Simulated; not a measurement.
**Energy of NbN along a strain of the cell**

System: NbN (4 atoms in the cell).
Method: DFT PBE, scalar-relativistic, plane waves, PAW, PAW set soft_1, no spin polarisation.

The 6 runs differ only in the geometry, by a strain of the cell at fixed fractional positions. Against run 4, the strain is εxx = η and εyy = η. The structure derives from an entry of the Crystallography Open Database.

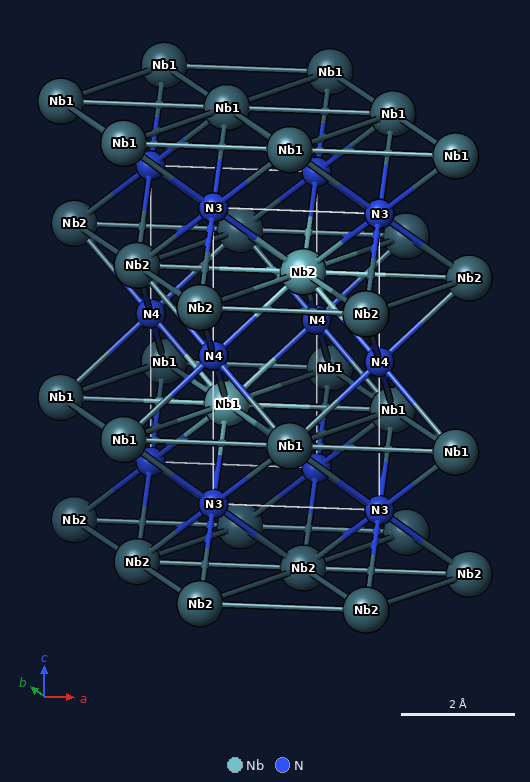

Figure 1. The structure of run 4 (ball-and-stick view of the cell of the calculation, seen at an oblique angle; neighbours outside the cell are drawn fainter; atoms are numbered from 1 in the order of the input).

**Input of run 4**
```yaml
crystal:
  lattice:
    - [2.9833220053, 0.0, 0.0]
    - [-1.4916610027, 2.5836326442, 0.0]
    - [0.0, 0.0, 5.4757]
  atoms:
    - { symbol: Nb, position: [0.3333333333, 0.6666666667, 0.25] }
    - { symbol: Nb, position: [0.6666666667, 0.3333333333, 0.75] }
    - { symbol: "N", position: [0.0, 0.0, 0.0] }
    - { symbol: "N", position: [0.0, 0.0, 0.5] }
basis:
  ecutwfc: 520.0
kpoints:
  mp_grid: { grid: [15, 15, 8] }
hamiltonian:
  xc: pbe
  pseudopotentials: { kind: paw, paw: { folder: soft_1 } }
scf:
  occupations: { method: gaussian, width: 0.15 }
output:
  forces: true
  stress: true
  eigenvalues: true
```

Command:
```bash
dft run input.yaml --threads 2 --pin off --max-ram 4096MiB --backend cpu --events-out ev --progress --plain --runs-dir out
```

Lattice vectors (Å) and fractional positions of run 4:
```
   2.983322    0.000000    0.000000
  -1.491661    2.583633    0.000000
   0.000000    0.000000    5.475700
Nb  0.333333  0.666667  0.250000
Nb  0.666667  0.333333  0.750000
N   0.000000  0.000000  0.000000
N   0.000000  0.000000  0.500000
```

Run 5 differs from it as follows:
```diff
-    - [2.9833220053, 0.0, 0.0]
-    - [-1.4916610027, 2.5836326442, 0.0]
+    - [3.1225, 0.0, 0.0]
+    - [-1.56125, 2.7041643233, 0.0]
```

**Results, with one run withheld**

```csv
run,strain parameter η (%),"free energy per atom, from the lowest run given (meV)",pressure (GPa)
1,−6.9996,344.58,72.70
2,−4.6667,150.85,45.34
3,−2.3337,40.29,23.23
4,0.0000,0.00,5.52
5,4.6652,?,?
6,7.0015,191.89,−28.07
```

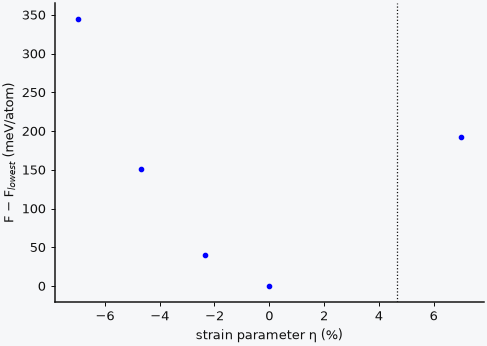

Figure 2. Free energy per atom of the runs given; the dotted line marks run 5.

Fit the runs given and predict run 5.

A cubic polynomial in the coordinate, fitted to the 5 runs given, misses them by at most 0.24 meV per atom. With x = η + 1.3997, it reads F = 16.178 − 19.731 x + 6.1036 x² − 0.15064 x³ (meV per atom). At run 5 it gives 87.41 meV per atom, and the run itself gives 85.34. The fit has its minimum at η = 0.3270 %. So low a polynomial doesn't follow these energies more closely.

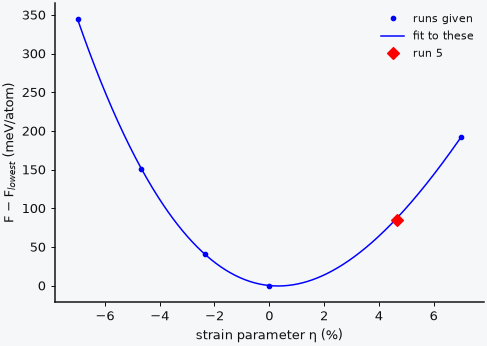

Figure 3. The fit and the withheld run.

**Output, shortened to warnings, some set-up lines, iterations and results (run 5)**
```
Basis set: ecut = 520 eV, 1275 PW (Γ), exchange–correlation on 48×48×90 points (8 copies of the dense FFT grid, shifted against one another)
Symmetry: 24 space group operations
k-points: 135 of 1800
Initial density: superposition of atomic densities (chi_scale 0.1, normalization cell, long waves kept (reshape's long-wave potential 0.00 eV rms))
[...]
SCF iter   1: F=—  HF=-9878.198970 eV  |F-HF|=—  |Δ(HF+E_count)|=         —  Δρ=9.84e-2  dr2=6.15e0  ethr=3.10e-3  ⟨swp⟩=5.2  Hψ=26135  notcnv=0
SCF iter   2: F=—  HF=-9876.873208 eV  |F-HF|=—  |Δ(HF+E_count)|=    1.33e0  Δρ=4.23e-2  dr2=5.24e-1  ethr=3.10e-3  ⟨swp⟩=2.0  Hψ=6737  notcnv=0  defer=273
SCF iter   3: F=—  HF=-9876.770293 eV  |F-HF|=—  |Δ(HF+E_count)|=   1.03e-1  Δρ=2.21e-2  dr2=1.26e-1  ethr=1.46e-3  ⟨swp⟩=2.1  Hψ=5165  notcnv=0  defer=273
SCF iter   4: F=—  HF=-9876.749502 eV  |F-HF|=—  |Δ(HF+E_count)|=   2.08e-2  Δρ=1.98e-3  dr2=9.80e-4  ethr=3.49e-4  ⟨swp⟩=2.1  Hψ=5243  notcnv=0  defer=273
SCF iter   5: F=—  HF=-9876.749938 eV  |F-HF|=—  |Δ(HF+E_count)|=   4.36e-4  Δρ=4.04e-4  dr2=5.72e-5  ethr=2.72e-6  ⟨swp⟩=2.8  Hψ=5846  notcnv=0  defer=273
SCF iter   6: F=—  HF=-9876.749939 eV  |F-HF|=—  |Δ(HF+E_count)|=   6.61e-7  Δρ=7.33e-5  dr2=2.05e-6  ethr=1.59e-7  ⟨swp⟩=2.4  Hψ=4694  notcnv=0  defer=273
SCF iter   7: F=—  HF=-9876.749939 eV  |F-HF|=—  |Δ(HF+E_count)|=   2.30e-7  Δρ=1.89e-5  dr2=1.50e-7  ethr=5.70e-9  ⟨swp⟩=2.1  Hψ=4522  notcnv=0  defer=273
SCF iter   8: F=-9876.749939 eV  HF=-9876.749939 eV  |F-HF|=4.47e-10  |Δ(HF+E_count)|=   4.95e-9  Δρ=2.55e-6  dr2=2.63e-9  ethr=2.78e-10  ⟨swp⟩=9.7  Hψ=13328  notcnv=0
SCF 1 converged in 8 iterations: F = -9876.749939 eV  dr2 = 2.63e-9
SCF converged after 8 iterations
Free energy (F): -9876.749939 eV
Harris-Foulkes:  -9876.749939 eV  (|F-HF|=4.47e-10)
Internal energy: -9876.736885 eV  (E = F + TS)
E sigma→0 (E₀):  -9876.743412 eV
Entropy (-TS):   -0.013054 eV (-3.263 meV/atom)
Fermi energy:    18.481426 eV
--- Per-component energies (eV) ---
  E_band       = -82.766930
  E_kinetic    = 995.736621
  E_local      = -1449.119445  (includes V_loc(G=0)·N_el)
  E_nonlocal   = 255.806499
  E_hartree    = 468.921241
  E_xc         = -449.321761
  E_vxc        = -550.813960  (∫ρ·V_xc dr)
  E_paw        = -6417.972769  (= ΣΔE_a)
  E_vpaw       = -272.218982  (= ΣTr[D̂ρ^β])
  E_aug_tail   = -0.000012  (compensation charges beyond the density's cutoff)
  E_ewald      = -3280.787259
  E_smearing   = -0.013054  (= −TS)
  E_closure    = 0.000000  (closes the sum)
  Σ components = -9876.749939   (vs F -9876.749939, Δ=0.00e0)
--- Forces (eV/Å), atoms counted from 1 ---
  atom   1  Nb     0.00000000     0.00000000     0.00000000
  atom   2  Nb     0.00000000    -0.00000000     0.00000000
  atom   3  N      0.00000000     0.00000000    -0.00000000
  atom   4  N      0.00000000     0.00000000     0.00000000
  max |Σ_I F_I| component: 3.90e-31 eV/Å
--- Stress (GPa, compression-positive) ---
      -27.369078       0.000000       0.000000
       -0.000000     -27.369078       0.000000
        0.000000       0.000000      -3.868591
  P = ⅓ Tr σ = -19.5356 GPa (-195.356 kbar)
```

Run times: 6 timed runs behind this (PBE single point; inputs of 4 atoms) took 7.3 to 12 s of wall time each (median 8.3 s), on 2 threads of Arm Neoverse N1. The hosts were shared, and the program was a development build.
